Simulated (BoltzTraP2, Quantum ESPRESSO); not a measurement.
**Band extrema and thermoelectric coefficients of GaP**

How do electrons and holes move in GaP? Find the band edges, their curvature and the transport coefficients against doping.

Method: DFT LDA, scalar-relativistic, plane waves, PseudoDojo norm-conserving pseudopotentials, in Quantum ESPRESSO 7.5.

**1. The starting structure**

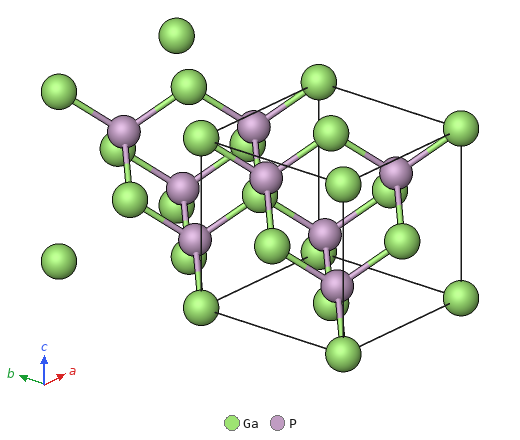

The starting structure, seen from a free direction (gallium green, phosphorus pink). 1×2×1 cells are drawn. This picture shows the conventional cell, with its axes. Bonds to atoms that aren't drawn are left out. Some periodic images of atoms are drawn too.

**2. A first look on a coarse mesh**

A coarse mesh with broad smearing shows cheaply whether there is a gap and how far the cell is from rest. The later settings follow from it.

probe.in

```
&control
   calculation = 'scf'
   prefix = 'x'
   outdir = './tmp'
   pseudo_dir = './pseudo'
   tprnfor = .true.
   tstress = .true.
   verbosity = 'high'
/
&system
   ibrav = 0
   nat = 2
   ntyp = 2
   ecutwfc = 80.0
   occupations = 'smearing'
   smearing = 'gaussian'
   degauss = 0.01
/
&electrons
   conv_thr = 1.0d-07
   mixing_beta = 0.7
   electron_maxstep = 100
/
ATOMIC_SPECIES
 Ga     69.7230  Ga.upf
 P      30.9738  P.upf
CELL_PARAMETERS angstrom
     0.000000000    2.725250000    2.725250000
     2.725250000    0.000000000    2.725250000
     2.725250000    2.725250000    0.000000000
ATOMIC_POSITIONS crystal
 Ga     0.000000000   0.000000000   0.000000000
 P      0.750000000   0.750000000   0.750000000
K_POINTS automatic
 6 6 6 0 0 0
```

Command:

```bash
OMP_NUM_THREADS=1 mpirun -n 8 pw.x -nk 8 -in probe.in > probe.out
```

The log of the run:

```text
Program PWSCF v.7.5

     This program is part of the open-source Quantum ESPRESSO suite
     for quantum simulation of materials; please cite
         "P. Giannozzi et al., J. Phys.:Condens. Matter 21 395502 (2009);
         "P. Giannozzi et al., J. Phys.:Condens. Matter 29 465901 (2017);
         "P. Giannozzi et al., J. Chem. Phys. 152 154105 (2020);
     in publications or presentations arising from this work. More details at

     Message from routine setup:
     using ibrav=0 with symmetry is DISCOURAGED, use correct ibrav instead

     G-vector sticks info
     --------------------
     sticks:   dense  smooth     PW     G-vecs:    dense   smooth      PW
     Sum        1159    1159    349                26469    26469    4279

     Using Slab Decomposition

     bravais-lattice index     =            0
     lattice parameter (alat)  =       7.2832  a.u.
     unit-cell volume          =     273.1780 (a.u.)^3
     number of atoms/cell      =            2
     number of atomic types    =            2
     number of electrons       =        18.00
     number of Kohn-Sham states=           13
     kinetic-energy cutoff     =      80.0000  Ry
     charge density cutoff     =     320.0000  Ry
     scf convergence threshold =      1.0E-07
     mixing beta               =       0.7000
     number of iterations used =            8  plain     mixing
     Exchange-correlation= SLA  PW   NOGX NOGC
                           (   1   4   0   0   0   0   0)

     celldm(1)=   7.283166  celldm(2)=   0.000000  celldm(3)=   0.000000
     celldm(4)=   0.000000  celldm(5)=   0.000000  celldm(6)=   0.000000

     crystal axes: (cart. coord. in units of alat)
               a(1) = (   0.000000   0.707107   0.707107 )
               a(2) = (   0.707107   0.000000   0.707107 )
               a(3) = (   0.707107   0.707107   0.000000 )

     reciprocal axes: (cart. coord. in units 2 pi/alat)
               b(1) = ( -0.707107  0.707107  0.707107 )
               b(2) = (  0.707107 -0.707107  0.707107 )
               b(3) = (  0.707107  0.707107 -0.707107 )

     PseudoPot. # 1 for Ga read from file:
     ./pseudo/Ga.upf
     Pseudo is Norm-conserving + core correction, Zval = 13.0
     Using radial grid of 1858 points,  6 beta functions with:
                l(1) =   0
                l(2) =   0
                l(3) =   1
                l(4) =   1
                l(5) =   2
                l(6) =   2

     PseudoPot. # 2 for P  read from file:
     ./pseudo/P.upf
     Pseudo is Norm-conserving + core correction, Zval =  5.0
     Using radial grid of 1298 points,  6 beta functions with:
                l(1) =   0
                l(2) =   0
                l(3) =   1
                l(4) =   1
                l(5) =   2
                l(6) =   2

     atomic species   valence    mass     pseudopotential
     Ga               13.00    69.72300     Ga( 1.00)
     P                 5.00    30.97380     P ( 1.00)

     24 Sym. Ops. (no inversion) found

                                    s                        frac. trans.

      isym =  1     identity

 cryst.   s( 1) = (     1          0          0      )
                  (     0          1          0      )
                  (     0          0          1      )

 cart.    s( 1) = (  1.0000000 -0.0000000  0.0000000 )
                  ( -0.0000000  1.0000000  0.0000000 )
                  ( -0.0000000  0.0000000  1.0000000 )

      isym =  2     180 deg rotation - cart. axis [0,0,1]

 cryst.   s( 2) = (     0          1         -1      )
                  (     1          0         -1      )
                  (     0          0         -1      )

 cart.    s( 2) = ( -1.0000000  0.0000000  0.0000000 )
                  (  0.0000000 -1.0000000  0.0000000 )
                  (  0.0000000 -0.0000000  1.0000000 )

      isym =  3     180 deg rotation - cart. axis [0,1,0]

 cryst.   s( 3) = (     0         -1          1      )
                  (     0         -1          0      )
                  (     1         -1          0      )

 cart.    s( 3) = ( -1.0000000 -0.0000000 -0.0000000 )
                  (  0.0000000  1.0000000 -0.0000000 )
                  (  0.0000000  0.0000000 -1.0000000 )

      isym =  4     180 deg rotation - cart. axis [1,0,0]

 cryst.   s( 4) = (    -1          0          0      )
                  (    -1          0          1      )
                  (    -1          1          0      )

 cart.    s( 4) = (  1.0000000  0.0000000 -0.0000000 )
                  ( -0.0000000 -1.0000000 -0.0000000 )
                  ( -0.0000000 -0.0000000 -1.0000000 )

      isym =  5     120 deg rotation - cart. axis [-1,-1,-1]

 cryst.   s( 5) = (     0          0          1      )
[...]
cart.    s( 5) = (  0.0000000  1.0000000 -0.0000000 )
[...]
isym =  6     120 deg rotation - cart. axis [-1,1,1]

 cryst.   s( 6) = (     1         -1          0      )
[...]
cart.    s( 6) = ( -0.0000000 -1.0000000 -0.0000000 )
[...]
isym =  7     120 deg rotation - cart. axis [1,1,-1]

 cryst.   s( 7) = (    -1          1          0      )
[...]
cart.    s( 7) = ( -0.0000000  1.0000000  0.0000000 )
[...]
isym =  8     120 deg rotation - cart. axis [1,-1,1]

 cryst.   s( 8) = (     0          0         -1      )
[...]
cart.    s( 8) = (  0.0000000 -1.0000000  0.0000000 )
[...]
isym =  9     120 deg rotation - cart. axis [1,1,1]

 cryst.   s( 9) = (     0          1          0      )
[...]
cart.    s( 9) = ( -0.0000000  0.0000000  1.0000000 )
[...]
isym = 10     120 deg rotation - cart. axis [-1,1,-1]

 cryst.   s(10) = (    -1          0          1      )
[...]
cart.    s(10) = (  0.0000000 -0.0000000  1.0000000 )
[...]
isym = 11     120 deg rotation - cart. axis [1,-1,-1]

 cryst.   s(11) = (     1          0         -1      )
[...]
cart.    s(11) = (  0.0000000  0.0000000 -1.0000000 )
[...]
isym = 12     120 deg rotation - cart. axis [-1,-1,1]

 cryst.   s(12) = (     0         -1          0      )
[...]
cart.    s(12) = ( -0.0000000 -0.0000000 -1.0000000 )
[...]
isym = 13     inv. 180 deg rotation - cart. axis [1,1,0]

 cryst.   s(13) = (     1          0         -1      )
[...]
cart.    s(13) = (  0.0000000 -1.0000000  0.0000000 )
[...]
1.0000   0.0000   0.0000   0.0000   0.0000

          k = 0.2357 0.0000-0.0000 (  3315 PWs)   bands (ev):

    -7.3632  -7.3132  -7.3132  -7.2380  -7.2253  -4.6797   5.0472   6.3505
     6.3505  10.0213  10.9953  12.6897  12.6897

     occupation numbers
     1.0000   1.0000   1.0000   1.0000   1.0000   1.0000   1.0000   1.0000
     1.0000   0.0000   0.0000   0.0000   0.0000

          k = 0.3536 0.1179-0.1179 (  3312 PWs)   bands (ev):

    -7.3918  -7.3023  -7.2989  -7.2417  -7.2210  -3.9142   2.8595   5.5345
     5.7906  10.0408  11.4903  13.0158  13.4685

     occupation numbers
     1.0000   1.0000   1.0000   1.0000   1.0000   1.0000   1.0000   1.0000
     1.0000   0.0000   0.0000   0.0000   0.0000

          k =-0.2357-0.4714 0.4714 (  3293 PWs)   bands (ev):

    -7.4083  -7.2995  -7.2932  -7.2348  -7.2212  -2.9293   0.9697   4.7549
     5.7252   9.9660  11.9288  13.1495  14.5245

     occupation numbers
     1.0000   1.0000   1.0000   1.0000   1.0000   1.0000   1.0000   1.0000
     1.0000   0.0000   0.0000   0.0000   0.0000

          k =-0.1179-0.3536 0.3536 (  3300 PWs)   bands (ev):

    -7.4011  -7.3015  -7.2979  -7.2297  -7.2275  -3.2198   1.4629   4.5263
     6.1718  10.2003  12.1283  12.7363  14.6287

     occupation numbers
     1.0000   1.0000   1.0000   1.0000   1.0000   1.0000   1.0000   1.0000
     1.0000   0.0000   0.0000   0.0000   0.0000

          k = 0.0000-0.2357 0.2357 (  3309 PWs)   bands (ev):

[...]
occupation numbers
[...]
k = 0.4714 0.0000-0.0000 (  3302 PWs)   bands (ev):

[...]
occupation numbers
[...]
k =-0.1179-0.5893 0.5893 (  3302 PWs)   bands (ev):

[...]
occupation numbers
[...]
k =-0.0000-0.4714 0.4714 (  3298 PWs)   bands (ev):

[...]
occupation numbers
[...]
k =-0.7071 0.0000 0.0000 (  3306 PWs)   bands (ev):

    -7.4408  -7.2663  -7.2643  -7.2643  -7.2093  -2.1526   0.5130   4.6594
     4.6594   8.8685   9.0477  17.7940  17.7940

     occupation numbers
     1.0000   1.0000   1.0000   1.0000   1.0000   1.0000   1.0000   1.0000
     1.0000   0.0000   0.0000   0.0000   0.0000

          k =-0.2357-0.4714 0.7071 (  3301 PWs)   bands (ev):

    -7.4102  -7.2950  -7.2838  -7.2448  -7.2200  -3.0623   1.7304   4.0835
     5.2930  10.8794  11.5492  12.4659  15.3278

     occupation numbers
     1.0000   1.0000   1.0000   1.0000   1.0000   1.0000   1.0000   1.0000
     1.0000   0.0000   0.0000   0.0000   0.0000

          k =-0.1179-0.3536 0.5893 (  3308 PWs)   bands (ev):

    -7.4158  -7.2951  -7.2772  -7.2415  -7.2231  -2.3958   0.8809   3.6262
     4.8600  11.1655  11.7896  13.5992  15.0601

     occupation numbers
     1.0000   1.0000   1.0000   1.0000   1.0000   1.0000   1.0000   1.0000
     1.0000   0.0000   0.0000   0.0000   0.0000

          k =-0.7071 0.2357 0.0000 (  3306 PWs)   bands (ev):

    -7.4267  -7.2838  -7.2694  -7.2511  -7.2177  -2.0823   0.6610   3.9508
     4.0577  10.7194  10.8955  14.7860  14.8127

     occupation numbers
     1.0000   1.0000   1.0000   1.0000   1.0000   1.0000   1.0000   1.0000
     1.0000   0.0000   0.0000   0.0000   0.0000

     the Fermi energy is     8.2343 ev

!    total energy              =    -166.69658619 Ry
     estimated scf accuracy    <          5.5E-09 Ry
     smearing contrib. (-TS)   =      -0.00000000 Ry
     internal energy E=F+TS    =    -166.69658619 Ry

     The total energy is F=E-TS. E is the sum of the following terms:
     one-electron contribution =     -77.18002218 Ry
     hartree contribution      =      52.22858684 Ry
     xc contribution           =     -45.26752696 Ry
     ewald contribution        =     -96.47762389 Ry

     convergence has been achieved in   6 iterations

     Forces acting on atoms (cartesian axes, Ry/au):

     atom    1 type  1   force =     0.00000000    0.00000000    0.00000000
     atom    2 type  2   force =     0.00000000   -0.00000000   -0.00000000
     The non-local contrib.  to forces
     atom    1 type  1   force =    -0.00000000    0.00000000   -0.00000000
     atom    2 type  2   force =    -0.00000000   -0.00000000    0.00000000
     The ionic contribution  to forces
     atom    1 type  1   force =     0.00000000    0.00000000    0.00000000
     atom    2 type  2   force =    -0.00000000    0.00000000    0.00000000
     The local contribution  to forces
     atom    1 type  1   force =     0.00000000    0.00000000    0.00000000
     atom    2 type  2   force =    -0.00000000   -0.00000000   -0.00000000
     The core correction contribution to forces
     atom    1 type  1   force =     0.00000000    0.00000000   -0.00000000
     atom    2 type  2   force =     0.00000000   -0.00000000    0.00000000
     The Hubbard contrib.    to forces
     atom    1 type  1   force =     0.00000000    0.00000000    0.00000000
     atom    2 type  2   force =     0.00000000    0.00000000    0.00000000
     The SCF correction term to forces
     atom    1 type  1   force =    -0.00000000   -0.00000000    0.00000000
     atom    2 type  2   force =     0.00000000   -0.00000000   -0.00000000

     Total force =     0.000000     Total SCF correction =     0.000000

     Computing stress (Cartesian axis) and pressure

          total   stress  (Ry/bohr**3)                   (kbar)     P=      -29.10
  -0.00019783   0.00000000   0.00000000          -29.10        0.00        0.00
   0.00000000  -0.00019783  -0.00000000            0.00      -29.10       -0.00
   0.00000000  -0.00000000  -0.00019783            0.00       -0.00      -29.10

     kinetic stress (kbar)  46718.91      0.00      0.00
                                0.00  46718.91      0.00
                                0.00      0.00  46718.91

     local   stress (kbar)  -2224.24     -0.00     -0.00
                               -0.00  -2224.24     -0.00
                               -0.00     -0.00  -2224.24

     nonloc. stress (kbar) -30993.97      0.00     -0.00
                                0.00 -30993.97     -0.00
                               -0.00     -0.00 -30993.97

     hartree stress (kbar)   9374.95     -0.00      0.00
                               -0.00   9374.95      0.00
                                0.00      0.00   9374.95

     exc-cor stress (kbar)   7507.26      0.00      0.00
                                0.00   7507.26      0.00
                                0.00      0.00   7507.26

     corecor stress (kbar) -13094.42      0.00     -0.00
                                0.00 -13094.42     -0.00
                               -0.00     -0.00 -13094.42

     ewald   stress (kbar) -17317.59      0.00      0.00
                                0.00 -17317.59      0.00
                                0.00      0.00 -17317.59

     hubbard stress (kbar)      0.00      0.00      0.00
                                0.00      0.00      0.00
                                0.00      0.00      0.00

     DFT-D   stress (kbar)      0.00      0.00      0.00
[...]
XDM     stress (kbar)      0.00      0.00      0.00
[...]
dft-nl  stress (kbar)      0.00      0.00      0.00
                                0.00      0.00      0.00
                                0.00      0.00      0.00

     TS-vdW  stress (kbar)      0.00      0.00      0.00
                                0.00      0.00      0.00
                                0.00      0.00      0.00

     MDB     stress (kbar)      0.00      0.00      0.00
                                0.00      0.00      0.00
                                0.00      0.00      0.00

     3D-RISM stress (kbar)      0.00      0.00      0.00
                                0.00      0.00      0.00
                                0.00      0.00      0.00

     Writing all to output data dir ./tmp/x.save/ :
     XML data file, charge density, pseudopotentials, collected wavefunctions

   JOB DONE.
```

Run time: 2 s. Hardware: 8 MPI ranks of Arm Neoverse V2, shared host; peak memory 0.08 GiB.

Numbers from this step:

* free energy: -2268.0226 eV
* energy per atom: -1134.0113 eV
* volume per atom: 20.24 Å³
* pressure: -2.91 GPa
* gap on the ground-state mesh: 1.498 eV

The cell starts stretched (-2.9 GPa), and the mesh shows a gap of 1.50 eV.

(Part 1 of 5 ends here.)

[Launcher and loader lines and one remark on files are left out of these logs.]

[Logs are printed without paths, hosts, clocks, repeated set-up lines and the standing remarks that a program may print on its own settings, such as how far it seeks lower states.]

[Hosts, paths, dates, database ids (printed as entryN), source tags and the programs' standing remarks are cut or masked in the printed files.]
